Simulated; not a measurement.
## MnI$_{2}$: geometry relaxation (part 1 of 2)

MnI$_{2}$ (P-3m1, 3 atoms in the cell), computed with DFT LDA, scalar-relativistic, plane waves, PAW, spin-polarised.

The structure derives from an entry of the Crystallography Open Database. Figures and captions count atoms from 1; the log counts them from 0 in places.

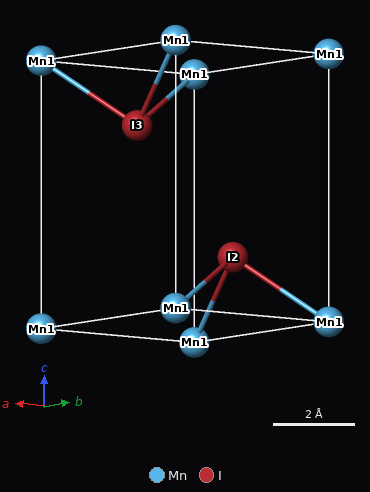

**Figure 1.** The starting structure (ball-and-stick view of the cell of the calculation, seen at an oblique angle; atoms are numbered from 1 in the order of the input). An atom can appear more than once, as a periodic image. Near neighbours in the periodic cell (some may lie outside the picture): Mn has 6 I at 2.95 Å; I has 3 Mn at 2.95 Å.

**Results in brief**

- outcome: converged
- space group (tolerance 0.01 Å): P-3m1 (164)
- electrons treated: 49
- free energy: −18553.4967 eV
- Fermi energy: 6.811 eV
- gap on the k-point mesh: 0.55 eV
- net moment of the cell: 5.00 μB
- integrated absolute moment: 5.00 μB
- pressure: −0.93 GPa
- final volume: 102.21 Å³
- largest force (length of the vector) at the end: 0.001 eV/Å
- final cell: a = 4.042 Å, b = 4.042 Å, c = 7.222 Å, α = 90.00°, β = 90.00°, γ = 120.00°
- hardware: 4 threads of Intel Xeon @ 2.90GHz (Ice Lake), 12 GiB of memory available, shared host
- wall time: 50 s (CPU time 2.9 min)
- peak memory: 0.74 GiB

**Input**
```yaml
crystal:
  lattice:
    - [4.1600013218, 1.0e-10, 0.0]
    - [-2.0800006609, 3.6026668244, 0.0]
    - [0.0, 0.0, 6.8199991001]
  atoms:
    - { symbol: Mn, position: [0.0, 0.0, 0.0], spin: 4.89 }
    - { symbol: I, position: [0.3333333333, 0.6666666667, 0.25] }
    - { symbol: I, position: [0.6666666667, 0.3333333333, 0.75] }
basis:
  ecutwfc: 420
  ecutrho_ratio: 4
kpoints:
  mp_grid: { grid: [10, 10, 6] }
hamiltonian:
  xc: lda
scf:
  occupations: { method: gaussian, width: 0.05 }
  lower_state_search: "off"
output:
  forces: true
  stress: true
  eigenvalues: true
  populations: true
magnetization:
  spin_polarized: true
relax:
  f_tol: 0.02
  max_steps: 40
  cell: { stress_tol: 0.2, fix: [volume] }
checkpoint:
  read: start.run
  write: ck
  compress: false
  write_wavefunctions: false
  write_every: 100000
```

Run as:
```bash
dft run input.yaml --threads 4 --pin off --max-ram 9216MiB --backend cpu --events-out ev --progress --plain --runs-dir out
```

**The program's output**
```
Warning: checkpoint.read: spin seed differs: saved 4b20eab339ee…, current 844e453adaee…; the loaded state replaces the seed-built initial guess (but the starting_ns of a DFT+U solve that opens without the state's occupation matrices), so the run may converge into the producing seed's basin, or, where the symmetry group that follows from this deck's starting moments and starting_ns does not hold the saved magnetisation, lose that magnetisation at its first build. Where atoms have moved since the state was saved, this difference can also decide whether moments are moved with them. A self-consistent run of this deck without the state starts from its starting moments and, under a DFT+U term, its starting_ns
Engine: dft, x86_64-unknown-linux-gnu
Pseudopotentials: kind: paw
Pseudopotential: Mn, paw, valence charge 15, recommended cutoff 420 eV (normal), Mn.paw
Pseudopotential: I, paw, valence charge 17, recommended cutoff 420 eV (normal), I.paw
Functional definition: SPW92
  exchange = slater_x
  correlation = pw_c
Crystal: 3 atoms, lattice volume = 102.212 Å³
Basis set: ecut = 420 eV, 1973 PW (Γ)
Bands: 33, of which v1, the nominal top of the filled ones, is band 25 counted from 1 (24 counted from 0)
Symmetry: 12 space group operations
Space group: P-3m1 (ITA 164), of the structure as read, at distance tolerance 4.7e-5 Å
Magnetic group: BNS 164.85 (UNI 1315), of the structure as read, at distance tolerance 4.7e-5 Å
k-points: 72 of 600
Non-local potential: Mn, projectors of the file, l = 0: 3, l = 1: 2, l = 2: 3, l = 3: 1
Non-local potential: I, projectors of the file, l = 0: 2, l = 1: 2, l = 2: 2, l = 3: 2
PAW form: soft (Blöchl's): semilocal exchange-correlation on the pseudo side does not see the compensation charge
PAW frozen core: Mn, regenerated for the run's functional, and the local potential with it (the file was generated under x = pbe(κ = 0.804, μ = 0.2195149727645171), c = pbe(β = 0.06672455060314922))
PAW frozen core: I, regenerated for the run's functional, and the local potential with it (the file was generated under x = pbe(κ = 0.804, μ = 0.2195149727645171), c = pbe(β = 0.06672455060314922))
PAW one-centre angular grid: Mn, 590 points (default); XC on 64 Gauss nodes
PAW one-centre angular grid: I, 590 points (default); XC on 64 Gauss nodes
Initial density: read from a saved state, or passed on in memory by an earlier SCF of this step, an earlier step, the calling program or the single point that the run made first
Stability of the state it starts from, as read at its close in the collinear treatment: not read negative (Ritz values of 1 − χ₀K, real part plus size of imaginary part, from 0.94 to 0.97, by its mixing steps under the symmetry group of the SCF that read it); its run was given moments
Starting moments: Σ|m| = 4.89 μB on 1 of 3 sites; this step starts from the density that it was given
Initial wavefunctions: pseudopotential atomic-orbital guess
Functional: x = slater, c = lda
iter 1 solved again at ethr=6.41e-7 eV; its pass at ethr=3.10e-3 eV (dr2=3.14e-4 eV) is discarded
SCF iter   1: F=—  HF=-18553.372074 eV  |F-HF|=—  |Δ(HF+E_count)|=         —  Δρ=8.51e-7 (↑8.51e-7 ↓7.76e-7)  dr2=2.95e-9  dr2_m=1.30e-10  M=5.000 μB ∫|m|=5.000 μB  β_m=0.30  ethr=6.41e-7  ⟨swp⟩=3.1  Hψ=33915  notcnv=0
eigensolver tolerance schedule: the retry pair's looser diagonalisation over-reported the residual by 106369.70 of it (diagonalisation noise at an unbounded share of the residual, at the tolerance the schedule requests for it); recorded, not acted on — ethr = c·dr2/N_el stays at c = 1.0e-1
preconditioner: auto → Resta (q_TF=auto, 2.414 Å⁻¹)  ε∞=4.5  [insulator: Δε(μ)=0.876 eV  Ē_g=9.050 eV  σ=0.050 eV  W_gap=1.00  n_scr=22 (ndim 8)  ℏωp=16.8 eV  f_vac=0.087  D(μ)=0.00/eV (n_scr^D=0)  ε∞_Penn≈4.5]
spin=Collinear: Resta preconditioning applied to the charge; magnetization (m = ρ↑ − ρ↓) channel mixes plain (no charge-response kernel on spin).
SCF iter   2: F=—  HF=-18553.372072 eV  |F-HF|=—  |Δ(HF+E_count)|=   2.92e-6  Δρ=6.57e-7 (↑6.57e-7 ↓4.69e-7)  dr2=1.78e-9  dr2_m=3.72e-11  M=5.000 μB ∫|m|=5.000 μB  β_m=0.44  ethr=6.03e-12  ⟨swp⟩=8.5  Hψ=22740  notcnv=0
SCF iter   3: F=-18553.372072 eV  HF=-18553.372072 eV  |F-HF|=4.15e-10  |Δ(HF+E_count)|=  2.73e-10  Δρ=3.59e-7 (↑3.35e-7 ↓3.59e-7)  dr2=9.11e-10  dr2_m=5.53e-12  M=5.000 μB ∫|m|=5.000 μB  ethr=3.63e-12  ⟨swp⟩=1.0  Hψ=10907  notcnv=0
SCF 1 converged in 3 iterations: F = -18553.372072 eV  dr2 = 9.11e-10
  greatest PAW one-centre occupation: 1.004 electrons in one spin orbital (limit 2), on the Mn atom at site 0 (counted from 0), in its partial waves of l = 1
relax step   1: F+E_penalty+E_count = -18553.37207156 eV  Δ(F+E_penalty+E_count) = +0.000e0 eV  max|allowed force component| = 6.578e-1 eV/Å  Δτ_max = 0.0000 Å  P = -3.972 GPa  Ω = 102.212 Å³  fix = [volume]  reactions: volume -3.972 GPa  (3 SCF iters, dr2 threshold 1.00e-7 eV, accepted)
Basis set: ecut = 420 eV, 1967 PW (Γ)
Initial density: handed on by an earlier stage of this run
Initial wavefunctions: those handed on with the density
iter 1 solved again at ethr=2.48e-4 eV; its pass at ethr=3.10e-3 eV (dr2=1.22e-1 eV) is discarded
SCF iter   1: F=—  HF=-18553.498187 eV  |F-HF|=—  |Δ(HF+E_count)|=         —  Δρ=6.67e-3 (↑6.02e-3 ↓6.67e-3)  dr2=1.13e-1  dr2_m=5.67e-3  M=5.000 μB ∫|m|=5.000 μB  β_m=0.30  ethr=2.48e-4  ⟨swp⟩=1.6  Hψ=26701  notcnv=0
preconditioner: auto → Resta (q_TF=auto, 2.414 Å⁻¹)  ε∞=4.3  [insulator: Δε(μ)=0.682 eV  Ē_g=9.306 eV  σ=0.050 eV  W_gap=1.00  n_scr=22 (ndim 8)  ℏωp=16.8 eV  f_vac=0.162  D(μ)=0.00/eV (n_scr^D=0)  ε∞_Penn≈4.3]
spin=Collinear: Resta preconditioning applied to the charge; magnetization (m = ρ↑ − ρ↓) channel mixes plain (no charge-response kernel on spin).
SCF iter   2: F=—  HF=-18553.472513 eV  |F-HF|=—  |Δ(HF+E_count)|=   2.57e-2  Δρ=4.11e-3 (↑3.90e-3 ↓4.11e-3)  dr2=4.18e-2  dr2_m=3.09e-3  M=5.000 μB ∫|m|=5.000 μB  β_m=0.52  ethr=2.32e-4  ⟨swp⟩=2.2  Hψ=6489  notcnv=0
SCF iter   3: F=—  HF=-18553.459669 eV  |F-HF|=—  |Δ(HF+E_count)|=   1.28e-2  Δρ=1.07e-3 (↑7.08e-4 ↓1.07e-3)  dr2=2.54e-3  dr2_m=1.34e-4  M=5.000 μB ∫|m|=5.000 μB  β_m=0.61  ethr=8.54e-5  ⟨swp⟩=2.1  Hψ=8944  notcnv=0
SCF iter   4: F=—  HF=-18553.459624 eV  |F-HF|=—  |Δ(HF+E_count)|=   4.43e-5  Δρ=6.45e-4 (↑6.45e-4 ↓4.43e-4)  dr2=8.92e-4  dr2_m=2.55e-5  M=5.000 μB ∫|m|=5.000 μB  β_m=0.64  ethr=5.18e-6  ⟨swp⟩=2.1  Hψ=7136  notcnv=0
SCF iter   5: F=—  HF=-18553.459534 eV  |F-HF|=—  |Δ(HF+E_count)|=   9.05e-5  Δρ=1.15e-4 (↑1.15e-4 ↓1.04e-4)  dr2=6.58e-5  dr2_m=1.55e-6  M=5.000 μB ∫|m|=5.000 μB  β_m=0.82  ethr=1.82e-6  ⟨swp⟩=2.0  Hψ=8439  notcnv=0
SCF iter   6: F=—  HF=-18553.459527 eV  |F-HF|=—  |Δ(HF+E_count)|=   7.03e-6  Δρ=3.57e-5 (↑3.57e-5 ↓3.29e-5)  dr2=4.33e-6  dr2_m=1.43e-8  M=5.000 μB ∫|m|=5.000 μB  β_m=0.87  ethr=1.34e-7  ⟨swp⟩=2.1  Hψ=5649  notcnv=0
SCF iter   7: F=—  HF=-18553.459528 eV  |F-HF|=—  |Δ(HF+E_count)|=   1.38e-6  Δρ=1.28e-5 (↑1.28e-5 ↓1.16e-5)  dr2=6.07e-7  dr2_m=1.01e-9  M=5.000 μB ∫|m|=5.000 μB  β_m=0.94  ethr=8.83e-9  ⟨swp⟩=2.6  Hψ=7077  notcnv=0
iter 8 did not close the SCF: its close was put off until two iterations running show no level that it waits for move by more than its bar (scf_convergence_deferred on its scf_iter line)
SCF iter   8: F=-18553.459528 eV  HF=-18553.459528 eV  |F-HF|=9.87e-9  |Δ(HF+E_count)|=   1.81e-7  Δρ=2.35e-6 (↑2.35e-6 ↓2.23e-6)  dr2=2.86e-8  dr2_m=1.10e-10  M=5.000 μB ∫|m|=5.000 μB  β_m=0.93  ethr=6.12e-10  ⟨swp⟩=5.8  Hψ=18788  notcnv=0
iter 9 did not close the SCF: its close was put off until two iterations running show no level that it waits for move by more than its bar (scf_convergence_deferred on its scf_iter line)
SCF iter   9: F=-18553.459528 eV  HF=-18553.459528 eV  |F-HF|=5.35e-10  |Δ(HF+E_count)|=   4.21e-9  Δρ=1.03e-6 (↑1.03e-6 ↓8.25e-7)  dr2=3.22e-9  dr2_m=1.59e-10  M=5.000 μB ∫|m|=5.000 μB  β_m=0.96  ethr=5.83e-11  ⟨swp⟩=1.0  Hψ=13032  notcnv=0
SCF iter  10: F=-18553.459528 eV  HF=-18553.459528 eV  |F-HF|=3.64e-11  |Δ(HF+E_count)|=   1.24e-9  Δρ=4.09e-7 (↑4.09e-7 ↓2.50e-7)  dr2=3.68e-10  dr2_m=1.04e-11  M=5.000 μB ∫|m|=5.000 μB  ethr=6.57e-12  ⟨swp⟩=1.0  Hψ=13610  notcnv=0
SCF 2 converged in 10 iterations: F = -18553.459528 eV  dr2 = 3.68e-10
relax step   2: F+E_penalty+E_count = -18553.45952828 eV  Δ(F+E_penalty+E_count) = -8.746e-2 eV  max|allowed force component| = 2.730e-1 eV/Å  Δτ_max = 0.1905 Å  P = -0.899 GPa  Ω = 102.212 Å³  energy of the carried Pulay correction = -1.327e-17 eV  fix = [volume]  reactions: volume -0.899 GPa  (10 SCF iters, dr2 threshold 3.00e-7 eV, accepted)
Basis set: ecut = 420 eV, 1991 PW (Γ)
iter 1 solved again at ethr=1.26e-5 eV; its pass at ethr=3.10e-3 eV (dr2=6.20e-3 eV) is discarded
SCF iter   1: F=—  HF=-18553.487327 eV  |F-HF|=—  |Δ(HF+E_count)|=         —  Δρ=1.60e-3 (↑1.48e-3 ↓1.60e-3)  dr2=6.88e-3  dr2_m=3.60e-4  M=5.000 μB ∫|m|=5.000 μB  β_m=0.30  ethr=1.26e-5  ⟨swp⟩=2.0  Hψ=29624  notcnv=0
preconditioner: auto → Resta (q_TF=auto, 2.414 Å⁻¹)  ε∞=4.3  [insulator: Δε(μ)=0.692 eV  Ē_g=9.265 eV  σ=0.050 eV  W_gap=1.00  n_scr=22 (ndim 8)  ℏωp=16.8 eV  f_vac=0.149  D(μ)=0.00/eV (n_scr^D=0)  ε∞_Penn≈4.3]
spin=Collinear: Resta preconditioning applied to the charge; magnetization (m = ρ↑ − ρ↓) channel mixes plain (no charge-response kernel on spin).
SCF iter   2: F=—  HF=-18553.486011 eV  |F-HF|=—  |Δ(HF+E_count)|=   1.32e-3  Δρ=1.00e-3 (↑9.11e-4 ↓1.00e-3)  dr2=2.51e-3  dr2_m=2.02e-4  M=5.000 μB ∫|m|=5.000 μB  β_m=0.52  ethr=1.26e-5  ⟨swp⟩=1.6  Hψ=6347  notcnv=0
SCF iter   3: F=—  HF=-18553.485489 eV  |F-HF|=—  |Δ(HF+E_count)|=   5.22e-4  Δρ=2.37e-4 (↑2.37e-4 ↓2.10e-4)  dr2=1.24e-4  dr2_m=1.68e-5  M=5.000 μB ∫|m|=5.000 μB  β_m=0.76  ethr=5.13e-6  ⟨swp⟩=2.0  Hψ=7704  notcnv=0
SCF iter   4: F=—  HF=-18553.485518 eV  |F-HF|=—  |Δ(HF+E_count)|=   2.85e-5  Δρ=1.69e-4 (↑1.69e-4 ↓1.22e-4)  dr2=7.70e-5  dr2_m=1.39e-6  M=5.000 μB ∫|m|=5.000 μB  β_m=0.62  ethr=2.54e-7  ⟨swp⟩=2.0  Hψ=8208  notcnv=0
SCF iter   5: F=—  HF=-18553.485500 eV  |F-HF|=—  |Δ(HF+E_count)|=   1.81e-5  Δρ=3.33e-5 (↑2.41e-5 ↓3.33e-5)  dr2=7.63e-6  dr2_m=1.34e-7  M=5.000 μB ∫|m|=5.000 μB  β_m=0.72  ethr=1.57e-7  ⟨swp⟩=2.0  Hψ=7236  notcnv=0
SCF iter   6: F=—  HF=-18553.485498 eV  |F-HF|=—  |Δ(HF+E_count)|=   1.32e-6  Δρ=1.03e-5 (↑9.82e-6 ↓1.03e-5)  dr2=5.83e-7  dr2_m=1.28e-8  M=5.000 μB ∫|m|=5.000 μB  β_m=0.83  ethr=1.56e-8  ⟨swp⟩=2.4  Hψ=6247  notcnv=0
SCF iter   7: F=-18553.485499 eV  HF=-18553.485499 eV  |F-HF|=1.33e-8  |Δ(HF+E_count)|=   1.18e-7  Δρ=4.12e-6 (↑3.65e-6 ↓4.12e-6)  dr2=6.22e-8  dr2_m=3.12e-10  M=5.000 μB ∫|m|=5.000 μB  ethr=6.12e-10  ⟨swp⟩=6.1  Hψ=19230  notcnv=0
SCF 3 converged in 7 iterations: F = -18553.485499 eV  dr2 = 6.22e-8
relax step   3: F+E_penalty+E_count = -18553.48549855 eV  Δ(F+E_penalty+E_count) = -2.597e-2 eV  max|allowed force component| = 1.240e-2 eV/Å  Δτ_max = 0.0391 Å  P = -1.583 GPa  Ω = 102.212 Å³  energy of the carried Pulay correction = -3.318e-18 eV  fix = [volume]  reactions: volume -1.583 GPa  (7 SCF iters, dr2 threshold 3.00e-7 eV, accepted)
Basis set: ecut = 420 eV, 2003 PW (Γ)
iter 1 solved again at ethr=1.71e-6 eV; its pass at ethr=3.10e-3 eV (dr2=8.38e-4 eV) is discarded
SCF iter   1: F=—  HF=-18553.494500 eV  |F-HF|=—  |Δ(HF+E_count)|=         —  Δρ=9.59e-4 (↑6.18e-4 ↓9.59e-4)  dr2=8.82e-4  dr2_m=2.94e-4  M=5.000 μB ∫|m|=5.000 μB  β_m=0.30  ethr=1.71e-6  ⟨swp⟩=2.7  Hψ=31188  notcnv=0
preconditioner: auto → Resta (q_TF=auto, 2.414 Å⁻¹)  ε∞=4.3  [insulator: Δε(μ)=0.607 eV  Ē_g=9.285 eV  σ=0.050 eV  W_gap=1.00  n_scr=22 (ndim 8)  ℏωp=16.8 eV  f_vac=0.161  D(μ)=0.00/eV (n_scr^D=0)  ε∞_Penn≈4.3]
spin=Collinear: Resta preconditioning applied to the charge; magnetization (m = ρ↑ − ρ↓) channel mixes plain (no charge-response kernel on spin).
SCF iter   2: F=—  HF=-18553.494529 eV  |F-HF|=—  |Δ(HF+E_count)|=   2.93e-5  Δρ=6.34e-4 (↑4.50e-4 ↓6.34e-4)  dr2=3.22e-4  dr2_m=1.50e-4  M=5.000 μB ∫|m|=5.000 μB  β_m=0.54  ethr=1.71e-6  ⟨swp⟩=1.2  Hψ=5002  notcnv=0
SCF iter   3: F=—  HF=-18553.494660 eV  |F-HF|=—  |Δ(HF+E_count)|=   1.31e-4  Δρ=1.79e-4 (↑1.39e-4 ↓1.79e-4)  dr2=7.12e-5  dr2_m=8.01e-6  M=5.000 μB ∫|m|=5.000 μB  β_m=0.52  ethr=6.58e-7  ⟨swp⟩=2.0  Hψ=7581  notcnv=0
SCF iter   4: F=—  HF=-18553.494662 eV  |F-HF|=—  |Δ(HF+E_count)|=   2.14e-6  Δρ=5.71e-5 (↑5.21e-5 ↓5.71e-5)  dr2=6.69e-6  dr2_m=4.90e-7  M=5.000 μB ∫|m|=5.000 μB  β_m=0.70  ethr=1.45e-7  ⟨swp⟩=1.9  Hψ=6643  notcnv=0
SCF iter   5: F=—  HF=-18553.494664 eV  |F-HF|=—  |Δ(HF+E_count)|=   1.37e-6  Δρ=9.75e-6 (↑8.65e-6 ↓9.75e-6)  dr2=4.55e-7  dr2_m=7.58e-9  M=5.000 μB ∫|m|=5.000 μB  β_m=0.82  ethr=1.37e-8  ⟨swp⟩=2.0  Hψ=6255  notcnv=0
SCF iter   6: F=-18553.494664 eV  HF=-18553.494664 eV  |F-HF|=7.03e-9  |Δ(HF+E_count)|=   1.40e-8  Δρ=2.92e-6 (↑2.92e-6 ↓2.28e-6)  dr2=3.90e-8  dr2_m=1.03e-9  M=5.000 μB ∫|m|=5.000 μB  ethr=6.12e-10  ⟨swp⟩=6.2  Hψ=20112  notcnv=0
SCF 4 converged in 6 iterations: F = -18553.494664 eV  dr2 = 3.90e-8
relax step   4: F+E_penalty+E_count = -18553.49466380 eV  Δ(F+E_penalty+E_count) = -9.165e-3 eV  max|allowed force component| = 4.884e-2 eV/Å  Δτ_max = 0.0100 Å  P = -1.313 GPa  Ω = 102.212 Å³  energy of the carried Pulay correction = +6.106e-16 eV  fix = [volume]  reactions: volume -1.313 GPa  (6 SCF iters, dr2 threshold 3.00e-7 eV, accepted)
Basis set: ecut = 420 eV, 2005 PW (Γ)
iter 1 solved again at ethr=2.37e-6 eV; its pass at ethr=3.10e-3 eV (dr2=1.16e-3 eV) is discarded
```
